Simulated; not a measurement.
## AlRu (Pm-3m) under biaxial strain in the (111) plane

Wanted: the shifts of the zone-centre modes of AlRu (Pm-3m) with strain.

Calculated with an electronic-structure code; DFT LDA, scalar-relativistic, plane waves, PAW; PAW set soft_1.

## Step 1: The starting structure

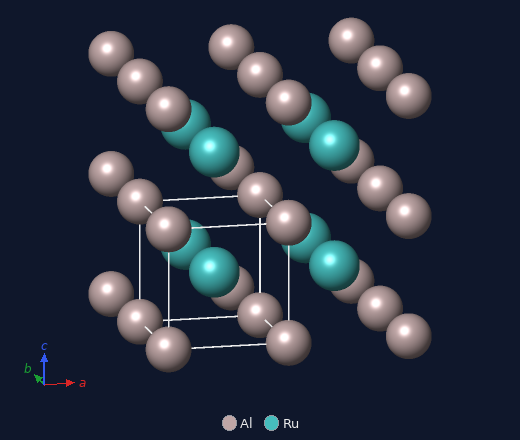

The starting structure, seen slightly off an axis (aluminium light grey, ruthenium teal). 2×2×2 cells are drawn. Some periodic images of atoms are drawn too.

## Step 2: A rough relaxation first

The start is far from rest, so a relaxation with loose tolerances brings it close first.

File input.yaml:

```yaml
crystal:
  lattice:
    - [2.9916, 0.0, 0.0]
    - [0.0, 2.9916, 0.0]
    - [0.0, 0.0, 2.9916]
  atoms:
    - { symbol: Al, position: [0.0, 0.0, 0.0] }
    - { symbol: Ru, position: [0.5, 0.5, 0.5] }
kpoints:
  mp_grid: { grid: [6, 6, 6] }
hamiltonian:
  xc: lda
  pseudopotentials: { kind: paw, paw: { folder: soft_1 }, xc_functional: pbe }
scf:
  occupations: { method: gaussian, width: 0.1 }
output:
  forces: true
  stress: true
  eigenvalues: true
relax:
  adjacent_minimum: "off"
  f_tol: 0.05
  max_steps: 80
  cell: { stress_tol: 0.5 }
```

The run is started by

```sh
$ dft run input.yaml --threads 4 --pin off --max-ram 10240MiB --backend cpu --events-out ev --progress --plain --runs-dir out
```

Numbers of over 12 decimals in the logs are rounded to 6 here.

Output:

```text
The last accepted step is kept in <dir> (removed where the run ends without a failure and the disk answers)
Engine: dft, aarch64-unknown-linux-gnu
Pseudopotentials: kind: paw
Pseudopotential: Al, paw, valence charge 3, recommended cutoff 420 eV (normal), soft_1/Al.paw
Pseudopotential: Ru, paw, valence charge 16, recommended cutoff 420 eV (normal), soft_1/Ru.paw
Functional definition: SPW92
[...]
--- Relaxed structure (3 steps of the walk, 3 accepted, 1 SCFs on fresh bases) ---
  F+E_penalty+E_count = -6272.50711816 eV   max|allowed force component| = 2.095e-30 eV/Å   (the final SCF, on the basis selected at the relaxed cell)
  cell:  # Å, volume = 25.7839 Å³
    - [2.954265, 0, 0]
    - [0, 2.954265, 0]
    - [0, 0, 2.954265]
  atoms:
    - { symbol: Al, position: [0, 0, 0] }
    - { symbol: Ru, position: [0.5, 0.5, 0.5] }
[key lines of the parts left out:]
SCF converged after 7 iterations
Free energy (F): -6272.507118 eV
Fermi energy:    16.318206 eV
P = ⅓ Tr σ = -0.1820 GPa (-1.820 kbar)
```

Elapsed: 0.85 s, on 4 threads of Arm Neoverse V2, shared host; peak memory 0.27 GiB.

Relaxation path:

```
step  energy less that of the first step (eV)  largest force component (eV/Å)  pressure (GPa)  volume (Å³)
   1                                   0.0000                          0.0000           -8.22        26.77
   2                                  -0.0257                          0.0000            2.54        25.49
   3                                  -0.0276                          0.0000           -0.16        25.78
  4*                                  -0.0268                          0.0000           -0.18        25.78
```

Relaxation steps marked * repeat the geometry before them on a plane-wave basis chosen anew for their cell, so energy and pressure can jump there.

The run keeps the 48 symmetry operations that it works with, so distortions that break them were not tested.

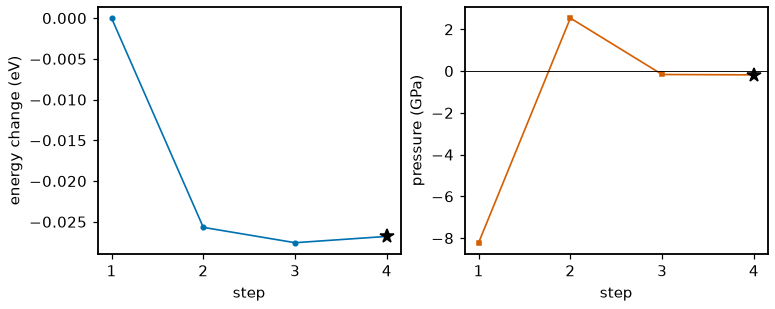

Energy and pressure along the relaxation. Stars mark steps on a basis chosen anew.

```
conventional cell, symmetrised  before  after  change
                         a (Å)   2.992  2.954  -1.2 %
                         b (Å)   2.992  2.954  -1.2 %
                         c (Å)   2.992  2.954  -1.2 %
              volume (Å³/atom)   13.39  12.89  -3.7 %
```

The relaxed structure:

```xyz
2
Lattice="2.9543 0.0000 0.0000 0.0000 2.9543 0.0000 0.0000 0.0000 2.9543" Properties=species:S:1:pos:R:3 pbc="T T T"
Al    0.0000    0.0000    0.0000
Ru    1.4771    1.4771    1.4771
```

This step gave:

```yaml
pressure: -0.1820 GPa
volume_per_atom: 12.89 Å³
gap_on_the_k_mesh: 0 eV
```

In this step the volume went from 13.39 to 12.89 Å³/atom.

## Step 3: Relaxation

Harmonic phonons are second derivatives at a point where the forces vanish, and they are wanted at zero stress, so atoms and cell are relaxed first.

input.yaml, the sections that differ from step 2:

```yaml
crystal:
  lattice:
    - [2.9542653596, 0.0, 0.0]
    - [0.0, 2.9542653596, 0.0]
    - [0.0, 0.0, 2.9542653596]
  atoms:
    - { symbol: Al, position: [0.0, 0.0, 0.0] }
    - { symbol: Ru, position: [0.5, 0.5, 0.5] }
kpoints:
  mp_grid: { grid: [14, 14, 14] }
output:
  forces: true
  stress: true
  eigenvalues: true
  write_density: true
  write_potential: true
  elf: true
  volumetric_format: npy
relax:
  adjacent_minimum: "off"
  f_tol: 0.005
  max_steps: 80
  cell: { stress_tol: 0.05 }
# hamiltonian, scf: as in step 2
```

Output:

```text
[...]
Crystal: 2 atoms, lattice volume = 25.784 Å³
Basis set: ecut = 420 eV, 485 PW (Γ)
Bands: 14, of which v1, the nominal top of the filled ones, is band 10 counted from 1 (9 counted from 0)
Symmetry: 48 space group operations
[...]
k-points: 120 of 2744
[...]
SCF iter   1: F=—  HF=-6273.557465 eV  |F-HF|=—  |Δ(HF+E_count)|=         —  Δρ=1.18e-1  dr2=4.20e0  ethr=3.10e-3  ⟨swp⟩=4.8  Hψ=8558  notcnv=0
[...]
SCF iter   6: F=-6272.498955 eV  HF=-6272.498955 eV  |F-HF|=1.81e-8  |Δ(HF+E_count)|=   2.69e-7  Δρ=8.73e-6  dr2=2.01e-8  ethr=5.26e-10  ⟨swp⟩=9.1  Hψ=11337  notcnv=0
SCF 1 converged in 6 iterations: F = -6272.498955 eV  dr2 = 2.01e-8
[...]
relax step   1: F+E_penalty+E_count = -6272.49895498 eV  Δ(F+E_penalty+E_count) = +0.000e0 eV  max|allowed force component| = 4.487e-30 eV/Å  Δτ_max = 0.0000 Å  P = -0.103 GPa  Ω = 25.784 Å³  (6 SCF iters, dr2 threshold 1.00e-7 eV, accepted)
Crystal: 2 atoms, lattice volume = 25.771 Å³
[...]
SCF iter   7: F=-6272.498971 eV  HF=-6272.498971 eV  |F-HF|=1.82e-12  |Δ(HF+E_count)|=    0.00e0  Δρ=6.09e-10  dr2=4.82e-17  ethr=1.00e-12  ⟨swp⟩=2.2  Hψ=4964  notcnv=0
SCF 2 converged in 7 iterations: F = -6272.498971 eV  dr2 = 4.82e-17
relax step   2: F+E_penalty+E_count = -6272.49897065 eV  Δ(F+E_penalty+E_count) = -1.567e-5 eV  max|allowed force component| = 7.626e-30 eV/Å  Δτ_max = 0.0000 Å  P = +0.017 GPa  Ω = 25.771 Å³  energy of the carried Pulay correction = +1.210e-5 eV  (7 SCF iters, accepted)
[...]
SCF iter   1: F=—  HF=-6272.498961 eV  |F-HF|=—  |Δ(HF+E_count)|=         —  Δρ=6.75e-7  dr2=2.75e-11  ethr=1.67e-8  ⟨swp⟩=3.1  Hψ=13616  notcnv=0
eigensolver tolerance schedule: the retry pair's looser diagonalisation over-reported the residual by 115398.58 of it (diagonalisation noise at 1.64 of the residual, at the tolerance the schedule requests for it); recorded, not acted on — ethr = c·dr2/N_el stays at c = 1.0e-1
SCF iter   2: F=—  HF=-6272.498963 eV  |F-HF|=—  |Δ(HF+E_count)|=   2.27e-6  Δρ=3.31e-7  dr2=8.92e-12  ethr=1.00e-12  ⟨swp⟩=3.1  Hψ=3419  notcnv=0
[...]
SCF iter   7: F=-6272.498963 eV  HF=-6272.498963 eV  |F-HF|=0.00e0  |Δ(HF+E_count)|=    0.00e0  Δρ=6.20e-10  dr2=1.45e-16  ethr=1.00e-12  ⟨swp⟩=1.1  Hψ=3892  notcnv=0
SCF 3 converged in 7 iterations: F = -6272.498963 eV  dr2 = 1.45e-16
relax step   3: F+E_penalty+E_count = -6272.49896311 eV  Δ(F+E_penalty+E_count) = +7.531e-6 eV  max|allowed force component| = 1.104e-29 eV/Å  Δτ_max = 0.0000 Å  P = +0.017 GPa  Ω = 25.771 Å³  stress off target by 1.66e-2 GPa  SCF on the basis re-selected at this cell (its energy is not comparable with the rows above)  (7 SCF iters)
[...]
SCF converged after 7 iterations
Free energy (F): -6272.498963 eV
[...]
Internal energy: -6272.489969 eV  (E = F + TS)
E sigma→0 (E₀):  -6272.494466 eV
Entropy (-TS):   -0.008994 eV (-4.497 meV/atom)
Fermi energy:    16.468605 eV
[...]
--- Stress (GPa, compression-positive) ---
        0.016582      -0.000000       0.000000
       -0.000000       0.016582      -0.000000
        0.000000      -0.000000       0.016582
  P = ⅓ Tr σ = 0.0166 GPa (0.166 kbar)
--- Band table (eV; the first three rows and the last of 120) ---
  k-point 0: bands = [... 6 lower, 12.6734, 16.6701, 16.6701, 16.6701, 22.6816, 22.6816, 22.6816, 27.6833]
  k-point 1: bands = [... 6 lower, 12.7128, 16.5389, 16.5389, 16.6833, 22.2002, 22.8865, 22.8865, 27.4404]
  k-point 2: bands = [... 6 lower, 12.8128, 16.2052, 16.2052, 16.7203, 21.1734, 23.4409, 23.4409, 26.8126]
  k-point 119: bands = [... 6 lower, 11.6392, 18.1827, 18.1827, 19.1925, 20.6782, 20.6782, 20.6782, 25.4060]
--- Relaxed structure (2 steps of the walk, 2 accepted, 1 SCFs on fresh bases) ---
[...]
cell:  # Å, volume = 25.7706 Å³
    - [2.953757, 0.0, 0]
    - [0.0, 2.953757, 0]
    - [0, 0, 2.953757]
  atoms:
    - { symbol: Al, position: [0, 0, 0] }
    - { symbol: Ru, position: [0.500000, 0.500000, 0.500000] }
```

Elapsed: 1.9 s, on 4 threads; peak memory 0.34 GiB; 6.3 s of CPU time.

Little changed from the start: no atom moved by 0.005 Å and no cell edge by 0.1 %.

This step gave:

```
pressure : 0.01658 GPa
```

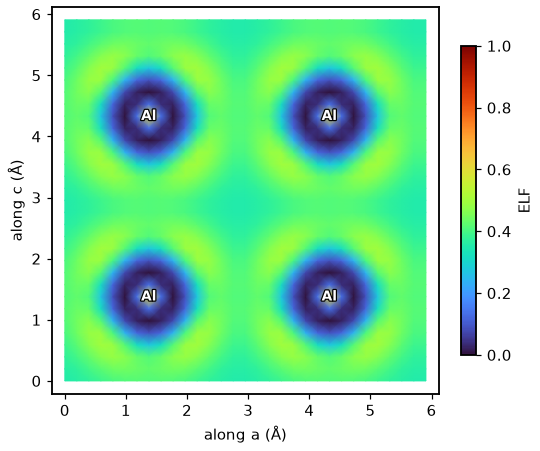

ELF in the ac plane at fractional y = 0.000, with atoms of Al within 0.2 Å of it. It is the smooth field of the valence electrons, not physical close to the nuclei. The map starts off the cell's origin, so that atoms lie inside it.

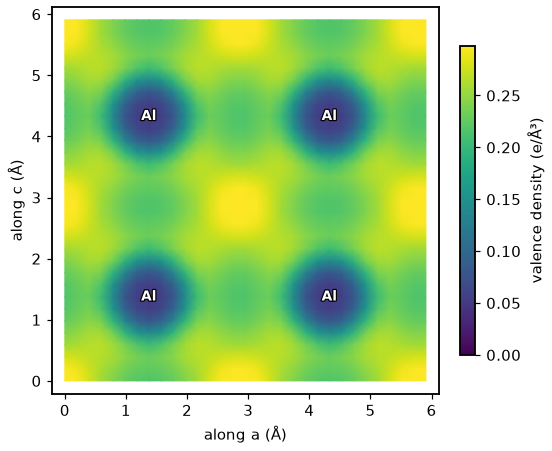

Valence density in the ac plane at fractional y = 0.000, with atoms of Al within 0.2 Å of it. It is the smooth field of the valence electrons, not physical close to the nuclei. The map starts off the cell's origin, so that atoms lie inside it.

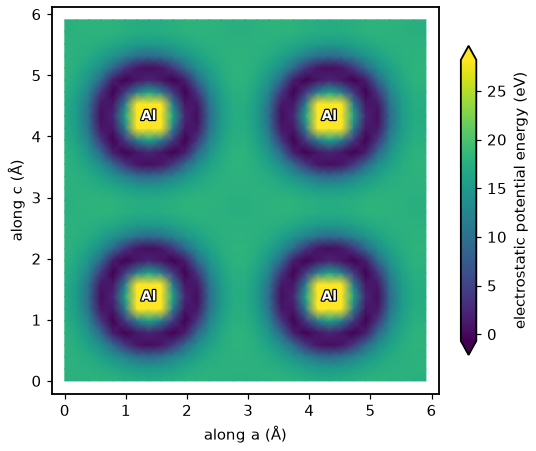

Electrostatic potential energy in the ac plane at fractional y = 0.000, with atoms of Al within 0.2 Å of it. With pseudopotentials it is smooth inside the atoms' cores, unlike the true potential. The map starts off the cell's origin, so that atoms lie inside it.

In this step the volume went from 12.89 to 12.89 Å³/atom.

## Step 4: Tight relaxation

Phonons need small forces and stress, so the relaxation is finished with tight tolerances on 16×16×16 k points.

File input.yaml:

```yaml
crystal:
  lattice:
    - [2.9537570675, 0.0, 0.0]
    - [0.0, 2.9537570675, 0.0]
    - [0.0, 0.0, 2.9537570675]
  atoms:
    - { symbol: Al, position: [0.0, 0.0, 0.0] }
    - { symbol: Ru, position: [0.5, 0.5, 0.5] }
kpoints:
  mp_grid: { grid: [16, 16, 16] }
hamiltonian:
  xc: lda
  pseudopotentials: { kind: paw, paw: { folder: soft_1 }, xc_functional: pbe }
scf:
  occupations: { method: methfessel_paxton, width: 0.2 }
output:
  forces: true
  stress: true
  eigenvalues: true
relax:
  adjacent_minimum: "off"
  f_tol: 0.001
  max_steps: 60
  cell: { stress_tol: 0.01 }
```

Output:

```text
[...]
Crystal: 2 atoms, lattice volume = 25.771 Å³
Basis set: ecut = 420 eV, 485 PW (Γ)
Bands: 14, of which v1, the nominal top of the filled ones, is band 10 counted from 1 (9 counted from 0)
Symmetry: 48 space group operations
[...]
k-points: 165 of 4096
[...]
k-point 164: bands = [... 6 lower, 11.6418, 18.1819, 18.1819, 19.1984, 20.6801, 20.6801, 20.6801, 25.4114]
--- Relaxed structure (2 steps of the walk, 2 accepted, 1 SCFs on fresh bases) ---
[...]
cell:  # Å, volume = 25.7675 Å³
    - [2.953638, 0, 0.0]
    - [0, 2.953638, 0.0]
    - [0.0, 0.0, 2.953638]
  atoms:
    - { symbol: Al, position: [0.0, 0, 0] }
    - { symbol: Ru, position: [0.5, 0.5, 0.5] }
[key lines of the parts left out:]
SCF converged after 5 iterations
Free energy (F): -6272.498310 eV
Fermi energy:    16.489459 eV
P = ⅓ Tr σ = 0.0037 GPa (0.037 kbar)
```

Run time: 2.1 s. Hardware: 4 threads; peak memory 0.36 GiB; 7.4 s of CPU time.

Little changed from the start: no atom moved by 0.005 Å and no cell edge by 0.1 %.

This step gave:

| Property | Result |
| --- | --- |
| pressure | 0.003690 GPa |
| volume per atom | 12.88 Å³ |

The forces vanish by symmetry and the pressure is 0.004 GPa, within the tolerances set. The cell now holds 12.88 Å³/atom.

## Step 5: Modes at rest

The force constants come from the linear response of the density to a displacement.

The modes at rest are the reference of the series.

input.yaml, the sections that differ from step 4:

```yaml
crystal:
  lattice:
    - [2.9536383619, 0.0, 0.0]
    - [0.0, 2.9536383619, 0.0]
    - [0.0, 0.0, 2.9536383619]
  atoms:
    - { symbol: Al, position: [0.0, 0.0, 0.0] }
    - { symbol: Ru, position: [0.5, 0.5, 0.5] }
output:
  eigenvalues: true
phonons:
  method: dfpt
# kpoints, hamiltonian, scf: as in step 4
# relax: removed
```

Output:

```text
[...]
Crystal: 2 atoms, lattice volume = 25.767 Å³
Basis set: ecut = 420 eV, 485 PW (Γ), exchange–correlation on 40×40×40 points (8 copies of the dense FFT grid, shifted against one another)
Bands: 14, of which v1, the nominal top of the filled ones, is band 10 counted from 1 (9 counted from 0)
Symmetry: 48 space group operations
k-points: 405 of 4096 (irreducible under 8 space group operations, time reversal used)
[...]
SCF iter   1: F=—  HF=-6273.554715 eV  |F-HF|=—  |Δ(HF+E_count)|=         —  Δρ=1.17e-1  dr2=4.14e0  ethr=3.10e-3  ⟨swp⟩=4.8  Hψ=27769  notcnv=0
[...]
SCF iter   8: F=-6272.498311 eV  HF=-6272.498311 eV  |F-HF|=1.82e-12  |Δ(HF+E_count)|=  1.46e-11  S|Δr|=    0.00e0  Δρ=9.00e-8  dr2=8.81e-13  ethr=1.00e-12  ⟨swp⟩=5.5  Hψ=22174  notcnv=0
SCF 1 converged in 8 iterations: F = -6272.498311 eV  dr2 = 8.81e-13
[...]
DFPT response loops at Γ: preconditioner auto → Kerker (q_TF=auto, 2.593 Å⁻¹) (partly filled bands, converged f_vac=0.000); β = 1.00, the filter's whole step (`scf.mixing.beta` (0.50) is not read by the response loops under this deck's `scf.mixing.preconditioner`; to damp them name `kerker` or `kerker_dos`, under which they read `scf.mixing.beta`, and type it under 1.00, their step now; both keys bind the ground state too); Broyden in place of MSR1
SCF converged after 8 iterations
[...]
Free energy (F): -6272.498311 eV
[...]
Internal energy: -6272.496979 eV  (E = F + TS)
E sigma→0 (E₀):  -6272.497978 eV
Entropy (-TS):   -0.001332 eV (-0.666 meV/atom)
Fermi energy:    16.489459 eV
[...]
--- Band table (eV; the first three rows and the last of 405) ---
  k-point 0: bands = [... 6 lower, 12.6721, 16.6737, 16.6737, 16.6737, 22.6860, 22.6860, 22.6860, 27.6867]
  k-point 1: bands = [... 6 lower, 12.7028, 16.5721, 16.5721, 16.6838, 22.3083, 22.8439, 22.8439, 27.4989]
  k-point 2: bands = [... 6 lower, 12.7799, 16.3046, 16.3046, 16.7127, 21.4511, 23.2805, 23.2805, 26.9979]
  k-point 404: bands = [... 6 lower, 11.6418, 18.1819, 18.1819, 19.1984, 20.6801, 20.6801, 20.6801, 25.4114]
--- Phonons (Γ-DFPT): 2 representative perturbations + reference, on 405 of 4096 k-points (Σ response iterations 6) ---
  k mesh reduced under 8 symmetry operations, with k and −k counted as one. Each operation leaves every solved perturbation unchanged. A smaller set is not used because it would not reduce the number of displacements times k-points to solve
  ASR residual: 7.598e-5 → 0.000e0 eV/Å²; symmetrization residual: 2.121e-6 eV/Å²
  ASR residual per site (eV/Å²): 8.81e-6 7.60e-5
  Γ frequencies (cm⁻¹): 0.00 0.00 0.00 325.35 325.35 325.35
  non-analytic LO–TO correction: not included (Born effective charges unavailable; polar crystals: no LO–TO splitting at Γ)
```

Elapsed: 6.9 s, on 4 threads; peak memory 0.65 GiB.

Numbers from this step:

```yaml
sum_rule_residual_before_enforcement: 7.60e-5 eV/Å²
point_group: m-3m
highest_optical_mode_at_the_zone_centre_no_lo_to_term: 325.4 cm⁻¹
lowest_optical_zone_centre_mode: 325.4 cm⁻¹
```

Patterns of degenerate modes are one choice out of their space. The modes at Γ (shares of kinetic energy by element, %):

```
mode  frequency (cm⁻¹)  symmetry  Al %  Ru %
   1               0.0  acoustic    21    79
   2               0.0  acoustic    21    79
   3               0.0  acoustic    21    79
   4             325.4       T1u    79    21
   5             325.4       T1u    79    21
   6             325.4       T1u    79    21
```

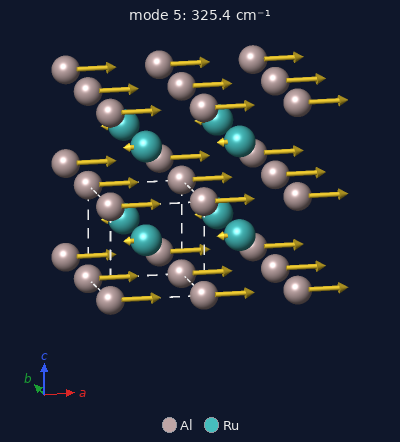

Displacement patterns of mode 5 at Γ; arrows are exaggerated. 2×2×2 cells are drawn. Some periodic images of atoms are drawn too.

Before it was imposed, the acoustic sum rule was missed by 7.6e-5 eV/Å². Small misses are needed for a sound result but don't prove that mesh and cutoff are converged. The lowest optical mode is real, 325 cm⁻¹.

## Step 6: A member of the series: biaxial strain of +4 % in the (111) plane

The cell takes a biaxial strain of +4 % in the (111) plane. The strained lengths are held, while the rest of the cell and the atoms relax.

input.yaml, the sections that differ from step 5:

```yaml
crystal:
  lattice:
    - [3.0155495709, -0.0562343255, -0.0562343255]
    - [-0.0562343255, 3.0155495709, -0.0562343255]
    - [-0.0562343255, -0.0562343255, 3.0155495709]
  atoms:
    - { symbol: Al, position: [0.0, 0.0, 0.0] }
    - { symbol: Ru, position: [0.5, 0.5, 0.5] }
  conventional_axes: [[1, -1, 0], [0, 1, -1], [1, 1, 1]]
output:
  forces: true
  stress: true
  eigenvalues: true
relax:
  adjacent_minimum: "off"
  f_tol: 0.001
  max_steps: 60
  cell: { stress_tol: 0.01, fix: [a, b, gamma] }
# kpoints, hamiltonian, scf: as in step 5
# phonons: removed
```

Output:

```text
[...]
Crystal: 2 atoms, lattice volume = 27.393 Å³
Basis set: ecut = 420 eV, 521 PW (Γ)
Bands: 14, of which v1, the nominal top of the filled ones, is band 10 counted from 1 (9 counted from 0)
Symmetry: 12 space group operations
[...]
k-points: 417 of 4096
[...]
k-point 416: bands = [... 6 lower, 10.9774, 16.9050, 16.9050, 17.6151, 19.1350, 19.1350, 20.2727, 23.5447]
--- Relaxed structure (3 steps of the walk, 3 accepted, 1 SCFs on fresh bases) ---
[...]
cell:  # Å, volume = 27.2649 Å³
    - [3.011024, -0.060760, -0.060760]
    - [-0.060760, 3.011024, -0.060760]
    - [-0.060760, -0.060760, 3.011024]
  atoms:
    - { symbol: Al, position: [0, 0, 0] }
    - { symbol: Ru, position: [0.500000, 0.500000, 0.5] }
[key lines of the parts left out:]
SCF converged after 4 iterations
Free energy (F): -6272.387857 eV
Fermi energy:    15.378103 eV
P = ⅓ Tr σ = -10.7971 GPa (-107.971 kbar)
```

Elapsed: 7.3 s, on 4 threads; peak memory 0.45 GiB.

Relaxation path:

```
step  energy less that of the first step (eV)  largest force component (eV/Å)  pressure (GPa)  volume (Å³)
   1                                   0.0000                          0.0000          -11.75        27.39
   2                                  -0.0009                          0.0000          -10.89        27.28
   3                                  -0.0009                          0.0000          -10.80        27.26
  4*                                  -0.0008                          0.0000          -10.80        27.26
```

Relaxation steps marked * repeat the geometry before them on a plane-wave basis chosen anew for their cell, so energy and pressure can jump there.

The run keeps the 12 symmetry operations that it works with, so distortions that break them were not tested.

```
conventional cell, symmetrised  before  after  change
                         a (Å)   4.344  4.344  +0.0 %
                         b (Å)   4.344  4.344  +0.0 %
                         c (Å)   5.028  5.005  -0.5 %
              volume (Å³/atom)   13.70  13.63  -0.5 %
```

Final coordinates:

```cif
data_structure
_symmetry_space_group_name_H-M 'P 1'
_symmetry_Int_Tables_number 1
_cell_length_a 3.0122
_cell_length_b 3.0122
_cell_length_c 3.0122
_cell_angle_alpha 92.288
_cell_angle_beta 92.288
_cell_angle_gamma 92.288
_cell_volume 27.26
loop_
_atom_site_label
_atom_site_type_symbol
_atom_site_fract_x
_atom_site_fract_y
_atom_site_fract_z
_atom_site_occupancy
Al1 Al 0.00000 0.00000 0.00000 1
Ru2 Ru 0.50000 0.50000 0.50000 1
```

Numbers from this step:

```
pressure        : -10.80 GPa
volume per atom : 13.63 Å³
```

The forces vanish by symmetry.

The cell shrank by 0.5 % in volume.

[end of part 1 of 2]

[Logs are printed without paths, hosts, clocks, repeated set-up lines and the standing remarks that a program may print on its own settings, such as how far it seeks lower states.]

[Hosts, paths, dates, database ids (printed as entryN), source tags and the programs' standing remarks are cut or masked in the printed files.]
